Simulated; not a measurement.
# C₄H₂F₄: one molecule under many settings

How do the results and run time of C₄H₂F₄ respond when the settings are drawn wide?

Computed with an electronic-structure code, Gaussian basis. Level: the settings change from run to run.

## 1. The relaxed structure

The geometry comes from an earlier relaxation with PBE0-D4 in a triple-zeta def2 set; it is a stationary point, not always the lowest conformer.

SMILES `F/C=C/C(F)=C(F)F`, 10 atoms, charge 0, spin multiplicity 1.

Atoms are counted from 1 here; the program's logs count them from 0.

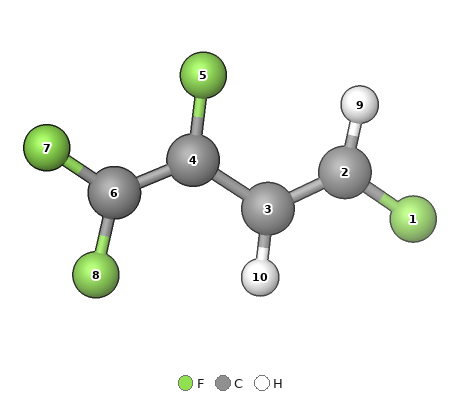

The structure; fluorine green, carbon grey, hydrogen white; atoms are numbered from 1 in the order of the file.

## 2. PBE/def2-mTZVP

This run has multiplicity 3.

in.yaml

```yaml
crystal:
  periodic: [false, false, false]
  atoms:
    - {symbol: F, position_ang: [-1.366548, -1.481386, -2.193899]}
    - {symbol: C, position_ang: [-0.553142, -0.587555, -1.634887]}
    - {symbol: C, position_ang: [-0.439418, -0.496947, -0.316016]}
    - {symbol: C, position_ang: [0.428721, 0.455982, 0.318096]}
    - {symbol: F, position_ang: [1.136244, 1.268741, -0.477924]}
    - {symbol: C, position_ang: [0.586087, 0.595704, 1.632577]}
    - {symbol: F, position_ang: [1.380163, 1.467995, 2.195074]}
    - {symbol: F, position_ang: [-0.048244, -0.137820, 2.517041]}
    - {symbol: H, position_ang: [-0.026640, 0.021125, -2.358923]}
    - {symbol: H, position_ang: [-1.014124, -1.157138, 0.321661]}
basis:
  gaussian: {orbitals: def2-mTZVP}
magnetization: {spin_polarized: true, initial_magnetization: 2}
hamiltonian: {xc: {name: PBE}}
output: {forces: true}
```

Launch:

```
> dft run in.yaml --threads 4 --pin off --events-out ev --progress --plain --max-ram 11315MiB
```

Output, shortened:

```text
Functional definition: PBE
  name "PBE"
  cite "Perdew, Burke & Ernzerhof, Phys. Rev. Lett. 77, 3865 (1996) doi:10.1103/PhysRevLett.77.3865"
  parent pbe
[...]
1396 factors; their error is unknown
[...]
mean field -15033.41860571 eV, -552.4679437426 hartree, gradient 7.0e-5 eV, S^2 2.004203; 0 other end points of the search recorded, 0 dependent functions left out
[...]
reference -15033.41863982 eV, -552.4679449961 hartree; 32, 30 occupied and 126, 128 virtual orbitals, 1396 factors
Total energy: -15033.41863982 eV, -552.4679449961 hartree
Atom 0 at    -1.366548    -1.481386    -2.193899 Å, force    -0.790350    -0.876575    -0.256597 eV/Å
Atom 1 at    -0.553142    -0.587555    -1.634887 Å, force     0.316580     0.497970    -5.203851 eV/Å
Atom 2 at    -0.439418    -0.496947    -0.316016 Å, force     1.914784     1.968042     6.226803 eV/Å
Atom 3 at     0.428721     0.455982     0.318096 Å, force    -2.892316    -3.066167    -6.068604 eV/Å
Atom 4 at     1.136244     1.268741    -0.477924 Å, force     0.532562     0.598870    -0.120790 eV/Å
Atom 5 at     0.586087     0.595704     1.632577 Å, force     0.728603     0.689395     4.527669 eV/Å
Atom 6 at     1.380163     1.467995     2.195074 Å, force     0.893773     0.989054     0.373034 eV/Å
Atom 7 at    -0.048244    -0.137820     2.517041 Å, force    -0.670812    -0.762838     0.469838 eV/Å
Atom 8 at    -0.026640     0.021125    -2.358923 Å, force     0.081811     0.096458    -0.178965 eV/Å
Atom 9 at    -1.014124    -1.157138     0.321661 Å, force    -0.114634    -0.134208     0.231463 eV/Å
Dipole moment:     0.030230     0.030532     0.118296 e Å
```

Run time: 1.1 s. Hardware: 4 threads of AMD EPYC 9R45, shared host.

Largest force 7.389 eV/Å, dipole 0.60 D, ⟨S²⟩ 2.004.

## 3. B2PLYP/STO-3G

Set apart from the defaults: atoms shaken by 0.15 Å, a point charge of 0.50 e beside it.

in.yaml

```yaml
crystal:
  periodic: [false, false, false]
  atoms:
    - {symbol: F, position_ang: [-1.535374, -1.607680, -2.039466]}
    - {symbol: C, position_ang: [-0.475769, -0.381964, -1.814812]}
    - {symbol: C, position_ang: [-0.323671, -0.515780, -0.424217]}
    - {symbol: C, position_ang: [0.468967, 0.539938, 0.659074]}
    - {symbol: F, position_ang: [1.212317, 1.189418, -0.447724]}
    - {symbol: C, position_ang: [0.523719, 0.789743, 1.878229]}
    - {symbol: F, position_ang: [1.263436, 1.556959, 2.239075]}
    - {symbol: F, position_ang: [-0.220160, -0.313762, 2.353731]}
    - {symbol: H, position_ang: [0.032505, 0.099603, -2.506857]}
    - {symbol: H, position_ang: [-1.028202, -0.847440, 0.340127]}
basis:
  gaussian: {orbitals: STO-3G, point_charges: [{charge: 0.50, position_ang: [6.056, -0.108, -0.413]}]}
hamiltonian: {xc: {name: B2PLYP}}
output: {forces: true}
```

The command is unchanged.

Output, shortened:

```text
Functional definition: B2PLYP
  name "B2PLYP"
  cite "Grimme, J. Chem. Phys. 124, 034108 (2006) doi:10.1063/1.2148954"
  cite "Becke, Phys. Rev. A 38, 3098 (1988) doi:10.1103/PhysRevA.38.3098"
  cite "Lee, Yang & Parr, Phys. Rev. B 37, 785 (1988) doi:10.1103/PhysRevB.37.785"
[...]
606 factors; integrals over basis functions are off by at most 4.0e-5 eV
[...]
mean field -14806.46259073 eV, -544.1274640285 hartree, gradient 4.9e-6 eV, S^2 0.000000; 0 other end points of the search recorded, 0 dependent functions left out; unrestricted orbitals would lower it
8 core orbitals not correlated: weight in the atoms' cores, before any rotation towards them, 1.000 or more for the frozen orbitals, at most 0.000 for the correlated occupied ones
reference -14806.46269149 eV, -544.1274677312 hartree; 23, 23 occupied and 11, 11 virtual orbitals, 606 factors
[...]
Atom 0 at    -1.535374    -1.607680    -2.039466 Å, force     3.723586     4.807426    -0.733110 eV/Å
Atom 1 at    -0.475769    -0.381964    -1.814812 Å, force    -7.369138    -9.498567     8.867031 eV/Å
Atom 2 at    -0.323671    -0.515780    -0.424217 Å, force     0.862539     4.518835     2.771386 eV/Å
Atom 3 at     0.468967     0.539938     0.659074 Å, force     0.255444    -2.612753   -20.653196 eV/Å
Atom 4 at     1.212317     1.189418    -0.447724 Å, force    -0.237530     0.529764     3.176459 eV/Å
Atom 5 at     0.523719     0.789743     1.878229 Å, force   -14.370981   -15.805134    -3.828766 eV/Å
Atom 6 at     1.263436     1.556959     2.239075 Å, force    15.488077    16.958986    12.364907 eV/Å
Atom 7 at    -0.220160    -0.313762     2.353731 Å, force    -0.401850     0.288984     4.131502 eV/Å
Atom 8 at     0.032505     0.099603    -2.506857 Å, force     3.249489     2.939420    -4.908291 eV/Å
Atom 9 at    -1.028202    -0.847440     0.340127 Å, force    -1.189606    -2.127319    -1.179231 eV/Å
Dipole moment:     0.056113     0.170822     0.280866 e Å
```

It took 0.65 s on 4 threads of AMD EPYC 9R45, shared host.

Largest force 26.084 eV/Å, dipole 1.60 D.

## 4. B97M-V/6-31++G**

Set apart from the defaults: unrestricted orbitals.

in.yaml

```yaml
crystal:
  periodic: [false, false, false]
  atoms:
    - {symbol: F, position_ang: [-1.366548, -1.481386, -2.193899]}
    - {symbol: C, position_ang: [-0.553142, -0.587555, -1.634887]}
    - {symbol: C, position_ang: [-0.439418, -0.496947, -0.316016]}
    - {symbol: C, position_ang: [0.428721, 0.455982, 0.318096]}
    - {symbol: F, position_ang: [1.136244, 1.268741, -0.477924]}
    - {symbol: C, position_ang: [0.586087, 0.595704, 1.632577]}
    - {symbol: F, position_ang: [1.380163, 1.467995, 2.195074]}
    - {symbol: F, position_ang: [-0.048244, -0.137820, 2.517041]}
    - {symbol: H, position_ang: [-0.026640, 0.021125, -2.358923]}
    - {symbol: H, position_ang: [-1.014124, -1.157138, 0.321661]}
basis:
  gaussian: {orbitals: "6-31++G**"}
magnetization: {spin_polarized: true, initial_magnetization: 0}
hamiltonian: {xc: {name: B97M-V}}
output: {forces: true}
```

The command is unchanged.

Output, shortened:

```text
Functional definition: B97M-V
  name "B97M-V"
  cite "Mardirossian & Head-Gordon, J. Chem. Phys. 142, 074111 (2015) doi:10.1063/1.4907719"
  cite "Becke, J. Chem. Phys. 107, 8554 (1997) doi:10.1063/1.475007"
  cite "Vydrov & Van Voorhis, J. Chem. Phys. 133, 244103 (2010) doi:10.1063/1.3521275"
  # Of w^i u^j: cxij and so on, Table III.
[...]
  gx(w, u) = cx00 + cx01*u + cx02*u^2 + (cx10 + cx11*u)*w
  gss(w, u) = css00 + css02*u^2 + css10*w + (css32*w^3 + css42*w^4)*u^2
  gos(w, u) = cos00 + cos01*u + cos03*u^3 + cos10*w + cos32*w^3*u^2
[...]
      + integral(e_c_pw_mod_opposite_spin*gos(b97_w_opposite, b97_u_opposite)) + vv10(b, c)
1492 factors; their error is unknown
[...]
mean field -15042.87981353 eV, -552.8156367169 hartree, gradient 1.9e-5 eV, S^2 0.000000; 0 other end points of the search recorded, 0 dependent functions left out
[...]
Atom 0 at    -1.366548    -1.481386    -2.193899 Å, force    -0.316401    -0.347956    -0.209144 eV/Å
Atom 1 at    -0.553142    -0.587555    -1.634887 Å, force     0.401304     0.456342    -0.273436 eV/Å
Atom 2 at    -0.439418    -0.496947    -0.316016 Å, force     0.046905     0.039075     0.466274 eV/Å
Atom 3 at     0.428721     0.455982     0.318096 Å, force    -0.453036    -0.507963     0.050288 eV/Å
Atom 4 at     1.136244     1.268741    -0.477924 Å, force     0.267578     0.307462    -0.290042 eV/Å
Atom 5 at     0.586087     0.595704     1.632577 Å, force     0.026773     0.038460    -0.307488 eV/Å
Atom 6 at     1.380163     1.467995     2.195074 Å, force     0.324090     0.356280     0.209860 eV/Å
Atom 7 at    -0.048244    -0.137820     2.517041 Å, force    -0.266671    -0.307064     0.331475 eV/Å
Atom 8 at    -0.026640     0.021125    -2.358923 Å, force    -0.085358    -0.097153     0.059797 eV/Å
Atom 9 at    -1.014124    -1.157138     0.321661 Å, force     0.054817     0.062515    -0.037585 eV/Å
Dipole moment:    -0.025533    -0.028696     0.005997 e Å
```

It took 4.4 s on 4 threads of AMD EPYC 9R45, shared host; peak memory 0.48 GiB.

Largest force 0.682 eV/Å, dipole 0.19 D, ⟨S²⟩ 0.000.

## 5. SPW92/cc-pVDZ

Set apart from the defaults: atoms shaken by 0.08 Å, a grid of angular degree 23.

in.yaml

```yaml
crystal:
  periodic: [false, false, false]
  atoms:
    - {symbol: F, position_ang: [-1.505064, -1.484674, -2.139287]}
    - {symbol: C, position_ang: [-0.531216, -0.666501, -1.482065]}
    - {symbol: C, position_ang: [-0.441566, -0.547533, -0.391995]}
    - {symbol: C, position_ang: [0.538049, 0.497698, 0.332954]}
    - {symbol: F, position_ang: [1.212620, 1.407405, -0.370742]}
    - {symbol: C, position_ang: [0.556649, 0.534427, 1.757096]}
    - {symbol: F, position_ang: [1.362998, 1.460315, 2.333738]}
    - {symbol: F, position_ang: [-0.009369, -0.246794, 2.625079]}
    - {symbol: H, position_ang: [-0.061956, -0.090275, -2.341802]}
    - {symbol: H, position_ang: [-0.990162, -1.124162, 0.211087]}
basis:
  gaussian: {orbitals: cc-pVDZ, final_grid: {core_spheres: 8, valence_spheres: 7, degree: 23}}
hamiltonian: {xc: {name: SPW92}}
```

The command is unchanged.

Output:

```text
Functional definition: SPW92
  name "SPW92"
  cite "Dirac, Proc. Camb. Phil. Soc. 26, 376 (1930) doi:10.1017/S0305004100016108"
  cite "Slater, Phys. Rev. 81, 385 (1951) doi:10.1103/PhysRev.81.385"
  cite "Perdew & Wang, Phys. Rev. B 45, 13244 (1992) doi:10.1103/PhysRevB.45.13244"
  exchange = slater_x
  correlation = pw_c
1380 factors; their error is unknown
mean field evaluation 1: about -14927.2977 eV, gradient 5.9e1 eV
mean field evaluation 2: about -14908.8292 eV, gradient 9.9e1 eV
mean field evaluation 4: about -14935.4097 eV, gradient 1.5e1 eV
mean field evaluation 8: about -14935.9359 eV, gradient 3.0e-1 eV
mean field evaluation 16: about -14935.8585 eV, gradient 2.1e-3 eV
mean field -14935.85845292 eV, -548.8826742563 hartree, gradient 1.9e-5 eV, S^2 0.000000; 0 other end points of the search recorded, 0 dependent functions left out
reference -14935.85847619 eV, -548.8826751115 hartree; 31, 31 occupied and 91, 91 virtual orbitals, 1380 factors
Total energy: -14935.85847619 eV, -548.8826751115 hartree
```

Wall time 0.2 s (4 threads of AMD EPYC 9R45, shared host).

## 6. r2SCAN50/def2-TZVP

Set apart from the defaults: D4 dispersion, relativity set to none, the search for lower states set to light.

in.yaml

```yaml
crystal:
  periodic: [false, false, false]
  atoms:
    - {symbol: F, position_ang: [-1.366548, -1.481386, -2.193899]}
    - {symbol: C, position_ang: [-0.553142, -0.587555, -1.634887]}
    - {symbol: C, position_ang: [-0.439418, -0.496947, -0.316016]}
    - {symbol: C, position_ang: [0.428721, 0.455982, 0.318096]}
    - {symbol: F, position_ang: [1.136244, 1.268741, -0.477924]}
    - {symbol: C, position_ang: [0.586087, 0.595704, 1.632577]}
    - {symbol: F, position_ang: [1.380163, 1.467995, 2.195074]}
    - {symbol: F, position_ang: [-0.048244, -0.137820, 2.517041]}
    - {symbol: H, position_ang: [-0.026640, 0.021125, -2.358923]}
    - {symbol: H, position_ang: [-1.014124, -1.157138, 0.321661]}
basis:
  gaussian: {orbitals: def2-TZVP}
hamiltonian: {xc: {name: r2SCAN50}, dispersion: d4, pseudopotentials: {relativity: none}}
scf: {lower_state_search: light}
output: {forces: true}
```

Same command.

Output, shortened:

```text
Functional definition: r2SCAN50
  name "r2SCAN50"
  cite "Bursch, Neugebauer, Ehlert & Grimme, J. Chem. Phys. 156, 134105 (2022) doi:10.1063/5.0086040"
  cite "Furness, Kaplan, Ning, Perdew & Sun, J. Phys. Chem. Lett. 11, 8208 (2020) doi:10.1021/acs.jpclett.0c02405"
  cite "Furness, Kaplan, Ning, Perdew & Sun, J. Phys. Chem. Lett. 11, 9248 (2020) doi:10.1021/acs.jpclett.0c03077"
  parent r2scan
[...]
1672 factors; their error is unknown
[...]
mean field -15041.66201971 eV, -552.7708836196 hartree, gradient 1.9e-5 eV, S^2 0.000000; 0 other end points of the search recorded, 0 dependent functions left out
[...]
reference -15041.66202501 eV, -552.7708838142 hartree; 31, 31 occupied and 229, 229 virtual orbitals, 1672 factors
Total energy: -15041.72651792 eV, -552.7732538851 hartree
Atom 0 at    -1.366548    -1.481386    -2.193899 Å, force     0.464420     0.509130     0.361012 eV/Å
Atom 1 at    -0.553142    -0.587555    -1.634887 Å, force    -0.141259    -0.166043     0.301101 eV/Å
Atom 2 at    -0.439418    -0.496947    -0.316016 Å, force    -0.169840    -0.175440    -0.539220 eV/Å
Atom 3 at     0.428721     0.455982     0.318096 Å, force     0.392106     0.425708     0.451027 eV/Å
Atom 4 at     1.136244     1.268741    -0.477924 Å, force    -0.428136    -0.491157     0.472135 eV/Å
Atom 5 at     0.586087     0.595704     1.632577 Å, force     0.002977     0.006898    -0.124770 eV/Å
Atom 6 at     1.380163     1.467995     2.195074 Å, force    -0.578191    -0.636706    -0.363619 eV/Å
Atom 7 at    -0.048244    -0.137820     2.517041 Å, force     0.458613     0.529476    -0.601097 eV/Å
Atom 8 at    -0.026640     0.021125    -2.358923 Å, force    -0.174167    -0.201392     0.237876 eV/Å
Atom 9 at    -1.014124    -1.157138     0.321661 Å, force     0.173476     0.199525    -0.194444 eV/Å
Dipole moment:    -0.032113    -0.035314    -0.020765 e Å
```

Wall time 2.5 s (4 threads of AMD EPYC 9R45, shared host); peak memory 0.83 GiB.

Largest force 0.934 eV/Å, dipole 0.25 D.

[end of part 1 of 2]
